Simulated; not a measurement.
# MgTe (P6_3mc): least direct gap against volume

The cell of MgTe (P6_3mc) is scaled evenly and the response computed anew at each volume, on one mesh. The atoms keep their fractional positions.

It takes space group P6_3mc (No. 186, hexagonal). The conventional cell has a = 4.520 Å, b = 4.520 Å, c = 7.330 Å, α = 90.00°, β = 90.00°, γ = 120.00°. Around Te on site b lie 4 Mg at 2.74 to 2.82 Å. Mg on site b is surrounded by 4 Te at 2.74 to 2.82 Å.

Method: LDA, independent particles, k-mesh 6×6×3 with interpolation inside its cells, Gaussian parameter 0.1 eV.

Launch of the response step: `dft run input.yaml --threads 4 --pin off --max-ram 8192MiB --backend cpu --events-out ev --progress --plain --runs-dir out`. The series took 8.2 min in all, on 4 threads of Intel(R) Xeon(R) Processor @ 2.50GHz (Skylake/Cascade Lake), on a shared host.

```
V/V₀  V (Å³, primitive cell)  least direct gap (eV)
0.94                  121.91                  2.608
0.96                  124.50                      ?
0.98                  127.10                  2.410
1.00                  129.69                  2.317
1.02                  132.29                  2.227
1.04                  134.88                  2.141
1.06                  137.47                  2.058
```

For small changes the quantity should be close to linear in ln V.

Working, on the rows shown:

| x = ln(V/V₀) | y = least direct gap |
| --- | --- |
| -0.0618754 | 2.608 |
| -0.0202027 | 2.41 |
| 0 | 2.317 |
| 0.0198026 | 2.227 |
| 0.0392207 | 2.141 |
| 0.0582689 | 2.058 |

Means: x̄ = 0.005869, ȳ = 2.2935. Σ(x − x̄)(y − ȳ) = -0.04283, Σ(x − x̄)² = 0.009356. Slope = -0.04283 / 0.009356 = -4.578; intercept = ȳ − slope · x̄ = 2.3204. The line misses the rows shown by at most 0.0044 eV.

What does the fit predict for the withheld row, and how well does it do?

At x = -0.040822 the line gives y = 2.5073 eV. The run gave 2.507 eV, so the interpolation holds to the digits printed.

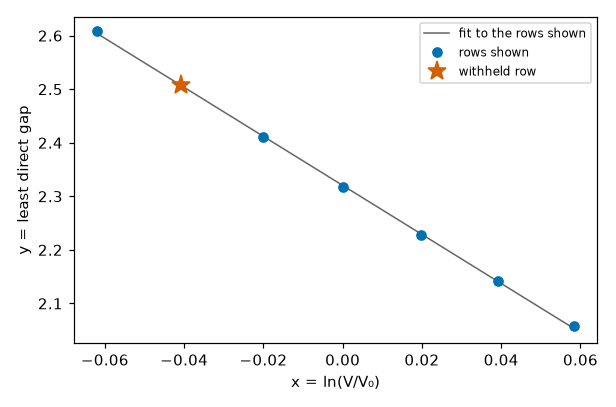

Between the rows on either side of x = 0 the slope is (2.227 − 2.41) / (0.019803 − (-0.020203)) = -4.574. That is a volume deformation potential of -4.6 eV: the least direct gap on this mesh widens by 46 meV for each per cent of compression. LDA gaps are as a rule too small. Spin-orbit coupling is left out.

[Logs are printed without paths, hosts, clocks, repeated set-up lines and the standing remarks that a program may print on its own settings, such as how far it seeks lower states.]
